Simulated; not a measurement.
**Geometry relaxation of BaTa2O6 (part 1 of 2)**

System: BaTa2O6 (P4/mmm, 9 atoms in the cell).
Method: DFT PBE, scalar-relativistic, plane waves, PAW, no spin polarisation.

The structure derives from an entry of the Crystallography Open Database. It belongs to a series of runs on one base structure; here: Eu -> Ba on all its sites, cell and atoms relaxed. Figures and captions count atoms from 1; the log counts them from 0 in places.

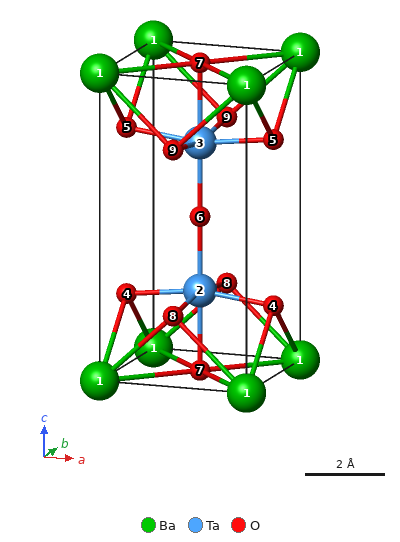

Fig. 1: The input geometry (ball-and-stick view of the cell of the calculation, seen slightly off an axis; atoms are numbered from 1 in the order of the input).

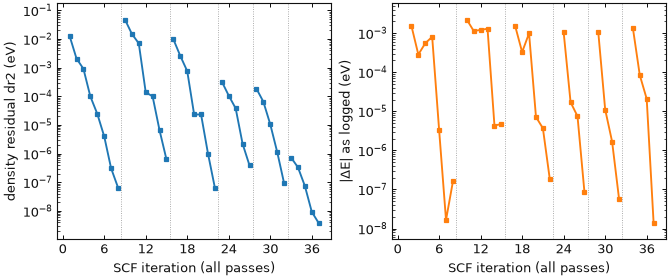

Fig. 2: Convergence of the self-consistent field: density residual dr2 and size of the energy change against the SCF iteration. The dotted lines part the SCF passes of the relaxation: geometry steps, rejected trials and re-solves on a re-selected basis. The 6 passes take 5 to 8 iterations each, 37 in all.

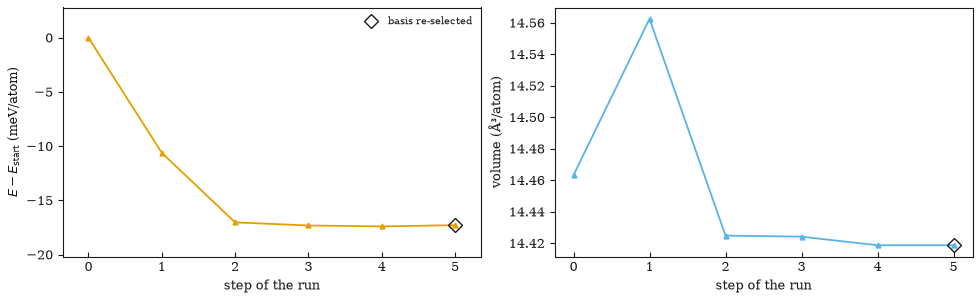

Fig. 3: Progress of the relaxation, step by step (the first geometry is step 0 here and step 1 in the log).

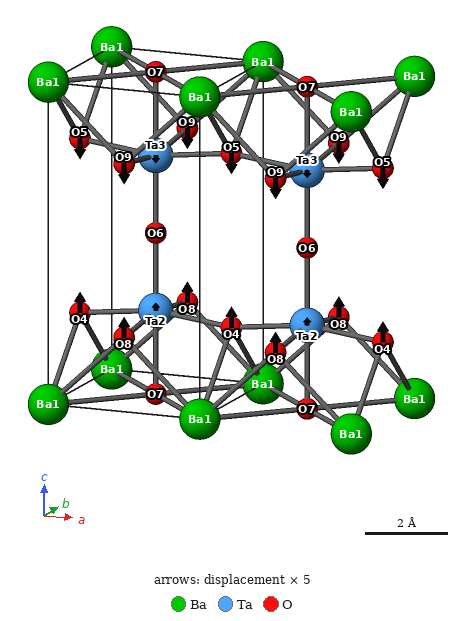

Fig. 4: The starting structure with the displacements (without the part carried along by the change of the cell) as black arrows, magnified 5 times (ball-and-stick view of the cell of the calculation, repeated 2 × 1 × 1, seen slightly off an axis). The largest moves relative to the cell, 0.11 Å, are those of O4, O5, O8 and O9. By element the largest moves are O 0.11 Å, Ta 0.04 Å. Ba stays in place. The drawn cell changes as follows: a = b 4.010 → 3.995 Å (−0.4 %), c 8.095 → 8.132 Å (+0.5 %); the volume changes by −0.3 %. Distances before and after: Ba1–O4 2.736 → 2.810 Å, Ta2–O7 2.102 → 2.152 Å, Ta2–O6 1.946 → 1.914 Å, Ta2–O4 2.019 → 2.005 Å. Among the angles that change: Ba1–O4–Ba1 94.2° → 90.6°, Ta2–O4–Ta2 166.3° → 169.9°, O4–Ta2–O4 166.3° → 169.9°. The space group stays P4/mmm (No. 123). After 4 geometry steps the energy has fallen by 17.4 meV per atom. Largest force component: 0.73 eV/Å at the start, 0.0053 eV/Å at the end. Pressure: −0.57 GPa at the start and 0.05 GPa at the end. A last SCF at the same geometry on a re-selected plane-wave basis shifts the energy by +0.1 meV per atom. (Atoms are counted from 1 in the order of the input.)

The input and output of the run follow.

## The input
```yaml
crystal:
  lattice:
    - [4.0100713943, 0.0, 0.0]
    - [0.0, 4.0097170146, 0.0]
    - [0.0, 0.0, 8.0954412356]
  atoms:
    - { symbol: Ba, position: [0.0, 0.0, 0.0] }
    - { symbol: Ta, position: [0.5, 0.5, 0.2596649074] }
    - { symbol: Ta, position: [0.5, 0.5, 0.7403350926] }
    - { symbol: O, position: [0.0, 0.5, 0.2300089513] }
    - { symbol: O, position: [0.0, 0.5, 0.7699910487] }
    - { symbol: O, position: [0.5, 0.5, 0.5] }
    - { symbol: O, position: [0.5, 0.5, 0.0] }
    - { symbol: O, position: [0.5, 0.0, 0.2300980769] }
    - { symbol: O, position: [0.5, 0.0, 0.7699019231] }
basis:
  ecutwfc: 420
kpoints:
  mp_grid: { grid: [6, 6, 4] }
hamiltonian:
  xc: pbe
scf:
  occupations: { method: gaussian, width: 0.1 }
output:
  forces: true
  stress: true
  eigenvalues: true
relax:
  adjacent_minimum: "off"
  f_tol: 0.05
  max_steps: 50
  cell: { stress_tol: 0.5 }
```

Launched with:
```bash
dft run input.yaml --threads 8 --pin off --max-ram 14336MiB --backend cpu --events-out ev --progress --plain --runs-dir out
```

## Log
```
Engine: dft, aarch64-unknown-linux-gnu
Pseudopotentials: kind: paw
Pseudopotential: Ba, paw, valence charge 10, recommended cutoff 420 eV (normal), Ba.paw
Pseudopotential: Ta, paw, valence charge 13, recommended cutoff 420 eV (normal), Ta.paw
Pseudopotential: O, paw, valence charge 6, recommended cutoff 420 eV (normal), O.paw
Functional definition: PBE
  parameter kappa = 0.804
  parameter beta = 0.06672455060314922
  exchange = pbe_x(kappa = kappa, mu = beta*pi^2/3)
  correlation = pbe_c(beta = beta)
Crystal: 9 atoms, lattice volume = 130.169 Å³
Basis set: ecut = 420 eV, 2547 PW (Γ), exchange–correlation on 54×54×120 points (8 copies of the dense FFT grid, shifted against one another)
Bands: 45, of which v1, the nominal top of the filled ones, is band 36 counted from 1 (35 counted from 0)
Symmetry: 8 space group operations
Space group: Pmmm (ITA 47), of the structure as read, at distance tolerance 5.1e-5 Å
k-points: 48 of 144
Non-local potential: Ba, projectors of the file, l = 0: 3, l = 1: 2, l = 2: 2, l = 3: 2
Non-local potential: Ta, projectors of the file, l = 0: 3, l = 1: 2, l = 2: 2, l = 3: 1
Non-local potential: O, projectors of the file, l = 0: 2, l = 1: 2, l = 2: 1
PAW form: soft (Blöchl's): semilocal exchange-correlation on the pseudo side does not see the compensation charge
PAW one-centre angular grid: Ba, 194 points (default); XC on 64 Gauss nodes
PAW one-centre angular grid: Ta, 590 points (default); XC on 64 Gauss nodes
PAW one-centre angular grid: O, 110 points (default); XC on 64 Gauss nodes
Initial density: superposition of atomic densities (neutral atoms: chi_scale 0, normalization atom), corrected by the library's trained network
Initial wavefunctions: pseudopotential atomic-orbital guess
Functional: x = pbe(κ = 0.804, μ = 0.2195149727645171), c = pbe(β = 0.06672455060314922)
SCF iter   1: F=—  HF=-29230.375705 eV  |F-HF|=—  |Δ(HF+E_count)|=         —  Δρ=2.23e-3  dr2=1.29e-2  ethr=1.77e-3  ⟨swp⟩=8.1  Hψ=10049  notcnv=0
preconditioner: auto → Resta (q_TF=auto, 2.472 Å⁻¹)  ε∞=4.8  [insulator: Δε(μ)=2.073 eV  Ē_g=12.481 eV  σ=0.100 eV  W_gap=1.00  n_scr=38 (ndim 8)  ℏωp=24.4 eV  f_vac=0.132  D(μ)=0.00/eV (n_scr^D=0)  ε∞_Penn≈4.8]
SCF iter   2: F=—  HF=-29230.374167 eV  |F-HF|=—  |Δ(HF+E_count)|=   1.54e-3  Δρ=1.38e-3  dr2=2.09e-3  ethr=1.80e-5  ⟨swp⟩=2.0  Hψ=4131  notcnv=0  defer=38
SCF iter   3: F=—  HF=-29230.373883 eV  |F-HF|=—  |Δ(HF+E_count)|=   2.84e-4  Δρ=5.37e-4  dr2=9.18e-4  ethr=2.90e-6  ⟨swp⟩=2.0  Hψ=3331  notcnv=0  defer=38
SCF iter   4: F=—  HF=-29230.373331 eV  |F-HF|=—  |Δ(HF+E_count)|=   5.52e-4  Δρ=1.89e-4  dr2=9.97e-5  ethr=1.27e-6  ⟨swp⟩=2.1  Hψ=2955  notcnv=0  defer=38
SCF iter   5: F=—  HF=-29230.374137 eV  |F-HF|=—  |Δ(HF+E_count)|=   8.07e-4  Δρ=1.29e-4  dr2=2.47e-5  ethr=1.38e-7  ⟨swp⟩=2.0  Hψ=3478  notcnv=0  defer=38
SCF iter   6: F=—  HF=-29230.374134 eV  |F-HF|=—  |Δ(HF+E_count)|=   3.39e-6  Δρ=5.27e-5  dr2=4.05e-6  ethr=3.43e-8  ⟨swp⟩=2.0  Hψ=3464  notcnv=0  defer=38
SCF iter   7: F=—  HF=-29230.374134 eV  |F-HF|=—  |Δ(HF+E_count)|=   1.66e-8  Δρ=1.25e-5  dr2=3.09e-7  ethr=5.62e-9  ⟨swp⟩=2.0  Hψ=2984  notcnv=0  defer=38
SCF iter   8: F=-29230.374134 eV  HF=-29230.374134 eV  |F-HF|=4.21e-8  |Δ(HF+E_count)|=   1.61e-7  Δρ=7.73e-6  dr2=6.58e-8  ethr=1.39e-10  ⟨swp⟩=12.1  Hψ=11988  notcnv=0
SCF 1 converged in 8 iterations: F = -29230.374134 eV  dr2 = 6.58e-8
  greatest PAW one-centre occupation: 0.999 electrons in one spin orbital (limit 2), on the Ta atom at site 2 (counted from 0), in its partial waves of l = 0
relax step   1: F+E_penalty+E_count = -29230.37413399 eV  Δ(F+E_penalty+E_count) = +0.000e0 eV  max|allowed force component| = 7.302e-1 eV/Å  Δτ_max = 0.0000 Å  P = -0.571 GPa  Ω = 130.169 Å³  (8 SCF iters, dr2 threshold 1.00e-7 eV, accepted)
Crystal: 9 atoms, lattice volume = 131.063 Å³
Basis set: ecut = 420 eV, 2571 PW (Γ), exchange–correlation on 54×54×120 points (8 copies of the dense FFT grid, shifted against one another)
Initial density: handed on by an earlier stage of this run
Initial wavefunctions: those handed on with the density
iter 1 solved again at ethr=7.11e-5 eV; its pass at ethr=3.10e-3 eV (dr2=5.12e-2 eV) is discarded
SCF iter   1: F=—  HF=-29230.470663 eV  |F-HF|=—  |Δ(HF+E_count)|=         —  Δρ=7.52e-3  dr2=4.79e-2  ethr=7.11e-5  ⟨swp⟩=1.4  Hψ=11134  notcnv=0
preconditioner: auto → Resta (q_TF=auto, 2.469 Å⁻¹)  ε∞=4.8  [insulator: Δε(μ)=2.175 eV  Ē_g=12.480 eV  σ=0.100 eV  W_gap=1.00  n_scr=38 (ndim 8)  ℏωp=24.3 eV  f_vac=0.117  D(μ)=0.00/eV (n_scr^D=0)  ε∞_Penn≈4.8]
SCF iter   2: F=—  HF=-29230.468436 eV  |F-HF|=—  |Δ(HF+E_count)|=   2.23e-3  Δρ=4.12e-3  dr2=1.52e-2  ethr=6.65e-5  ⟨swp⟩=2.0  Hψ=2309  notcnv=0
SCF iter   3: F=—  HF=-29230.469578 eV  |F-HF|=—  |Δ(HF+E_count)|=   1.14e-3  Δρ=2.47e-3  dr2=7.05e-3  ethr=2.12e-5  ⟨swp⟩=2.0  Hψ=3334  notcnv=0
SCF iter   4: F=—  HF=-29230.468369 eV  |F-HF|=—  |Δ(HF+E_count)|=   1.21e-3  Δρ=3.71e-4  dr2=1.40e-4  ethr=9.79e-6  ⟨swp⟩=2.0  Hψ=3118  notcnv=0
SCF iter   5: F=—  HF=-29230.469673 eV  |F-HF|=—  |Δ(HF+E_count)|=   1.30e-3  Δρ=2.70e-4  dr2=9.92e-5  ethr=1.95e-7  ⟨swp⟩=2.0  Hψ=3835  notcnv=0
SCF iter   6: F=—  HF=-29230.469668 eV  |F-HF|=—  |Δ(HF+E_count)|=   4.33e-6  Δρ=6.39e-5  dr2=6.56e-6  ethr=1.38e-7  ⟨swp⟩=2.0  Hψ=3329  notcnv=0
SCF iter   7: F=-29230.469673 eV  HF=-29230.469673 eV  |F-HF|=5.92e-8  |Δ(HF+E_count)|=   4.73e-6  Δρ=2.00e-5  dr2=6.31e-7  ethr=1.25e-9  ⟨swp⟩=6.5  Hψ=10982  notcnv=0
SCF 2 converged in 7 iterations: F = -29230.469673 eV  dr2 = 6.31e-7
relax step   2: F+E_penalty+E_count = -29230.46967329 eV  Δ(F+E_penalty+E_count) = -9.554e-2 eV  max|allowed force component| = 8.807e-1 eV/Å  Δτ_max = 0.1504 Å  P = -1.920 GPa  Ω = 131.063 Å³  energy of the carried Pulay correction = -3.102e-3 eV  (7 SCF iters, dr2 threshold 9.00e-7 eV, accepted)
Crystal: 9 atoms, lattice volume = 129.823 Å³
Basis set: ecut = 420 eV, 2515 PW (Γ), exchange–correlation on 54×54×120 points (8 copies of the dense FFT grid, shifted against one another)
iter 1 solved again at ethr=1.31e-5 eV; its pass at ethr=3.10e-3 eV (dr2=9.40e-3 eV) is discarded
SCF iter   1: F=—  HF=-29230.528206 eV  |F-HF|=—  |Δ(HF+E_count)|=         —  Δρ=2.88e-3  dr2=9.82e-3  ethr=1.31e-5  ⟨swp⟩=2.4  Hψ=11360  notcnv=0
preconditioner: auto → Resta (q_TF=auto, 2.473 Å⁻¹)  ε∞=4.7  [insulator: Δε(μ)=2.291 eV  Ē_g=12.595 eV  σ=0.100 eV  W_gap=1.00  n_scr=38 (ndim 8)  ℏωp=24.4 eV  f_vac=0.122  D(μ)=0.00/eV (n_scr^D=0)  ε∞_Penn≈4.7]
SCF iter   2: F=—  HF=-29230.526694 eV  |F-HF|=—  |Δ(HF+E_count)|=   1.51e-3  Δρ=1.33e-3  dr2=2.58e-3  ethr=1.31e-5  ⟨swp⟩=2.0  Hψ=2937  notcnv=0
SCF iter   3: F=—  HF=-29230.526366 eV  |F-HF|=—  |Δ(HF+E_count)|=   3.28e-4  Δρ=6.66e-4  dr2=7.63e-4  ethr=3.59e-6  ⟨swp⟩=2.2  Hψ=2941  notcnv=0
SCF iter   4: F=—  HF=-29230.527361 eV  |F-HF|=—  |Δ(HF+E_count)|=   9.94e-4  Δρ=1.36e-4  dr2=2.33e-5  ethr=1.06e-6  ⟨swp⟩=2.0  Hψ=3295  notcnv=0
SCF iter   5: F=—  HF=-29230.527368 eV  |F-HF|=—  |Δ(HF+E_count)|=   7.19e-6  Δρ=1.35e-4  dr2=2.33e-5  ethr=3.24e-8  ⟨swp⟩=2.1  Hψ=3834  notcnv=0
SCF iter   6: F=—  HF=-29230.527364 eV  |F-HF|=—  |Δ(HF+E_count)|=   3.69e-6  Δρ=2.02e-5  dr2=1.01e-6  ethr=3.23e-8  ⟨swp⟩=2.0  Hψ=3362  notcnv=0
SCF iter   7: F=-29230.527364 eV  HF=-29230.527364 eV  |F-HF|=2.02e-8  |Δ(HF+E_count)|=   1.82e-7  Δρ=6.11e-6  dr2=6.40e-8  ethr=1.25e-9  ⟨swp⟩=7.7  Hψ=9436  notcnv=0
SCF 3 converged in 7 iterations: F = -29230.527364 eV  dr2 = 6.40e-8
relax step   3: F+E_penalty+E_count = -29230.52736430 eV  Δ(F+E_penalty+E_count) = -5.769e-2 eV  max|allowed force component| = 2.454e-1 eV/Å  Δτ_max = 0.0452 Å  P = -0.051 GPa  Ω = 129.823 Å³  energy of the carried Pulay correction = +1.204e-3 eV  (7 SCF iters, dr2 threshold 9.00e-7 eV, accepted)
Crystal: 9 atoms, lattice volume = 129.817 Å³
Basis set: ecut = 420 eV, 2539 PW (Γ), exchange–correlation on 54×54×120 points (8 copies of the dense FFT grid, shifted against one another)
iter 1 solved again at ethr=4.36e-7 eV; its pass at ethr=3.10e-3 eV (dr2=3.14e-4 eV) is discarded
SCF iter   1: F=—  HF=-29230.528947 eV  |F-HF|=—  |Δ(HF+E_count)|=         —  Δρ=6.99e-4  dr2=3.27e-4  ethr=4.36e-7  ⟨swp⟩=3.0  Hψ=10951  notcnv=0
preconditioner: auto → Resta (q_TF=auto, 2.473 Å⁻¹)  ε∞=4.8  [insulator: Δε(μ)=2.241 eV  Ē_g=12.577 eV  σ=0.100 eV  W_gap=1.00  n_scr=38 (ndim 8)  ℏωp=24.4 eV  f_vac=0.121  D(μ)=0.00/eV (n_scr^D=0)  ε∞_Penn≈4.8]
SCF iter   2: F=—  HF=-29230.529992 eV  |F-HF|=—  |Δ(HF+E_count)|=   1.05e-3  Δρ=3.43e-4  dr2=1.06e-4  ethr=4.36e-7  ⟨swp⟩=2.9  Hψ=3708  notcnv=0
SCF iter   3: F=—  HF=-29230.529975 eV  |F-HF|=—  |Δ(HF+E_count)|=   1.71e-5  Δρ=1.92e-4  dr2=3.82e-5  ethr=1.47e-7  ⟨swp⟩=2.0  Hψ=3306  notcnv=0
SCF iter   4: F=—  HF=-29230.529967 eV  |F-HF|=—  |Δ(HF+E_count)|=   7.51e-6  Δρ=3.64e-5  dr2=2.22e-6  ethr=5.31e-8  ⟨swp⟩=2.0  Hψ=3433  notcnv=0
SCF iter   5: F=-29230.529967 eV  HF=-29230.529967 eV  |F-HF|=2.29e-7  |Δ(HF+E_count)|=   8.76e-8  Δρ=1.83e-5  dr2=3.90e-7  ethr=1.25e-9  ⟨swp⟩=8.0  Hψ=10638  notcnv=0
SCF 4 converged in 5 iterations: F = -29230.529967 eV  dr2 = 3.90e-7
relax step   4: F+E_penalty+E_count = -29230.52996701 eV  Δ(F+E_penalty+E_count) = -2.603e-3 eV  max|allowed force component| = 5.665e-2 eV/Å  Δτ_max = 0.0050 Å  P = -0.021 GPa  Ω = 129.817 Å³  energy of the carried Pulay correction = +1.226e-3 eV  (5 SCF iters, dr2 threshold 9.00e-7 eV, accepted)
Crystal: 9 atoms, lattice volume = 129.768 Å³
iter 1 solved again at ethr=2.21e-7 eV; its pass at ethr=3.10e-3 eV (dr2=1.59e-4 eV) is discarded
```

Run time: the PBE cell relaxation behind this (9 atoms in its input) took 14 s of wall time on 8 threads of Arm Neoverse V2, with a peak memory of 0.75 GiB. The host was shared, so the time is rough. The program was a development build.
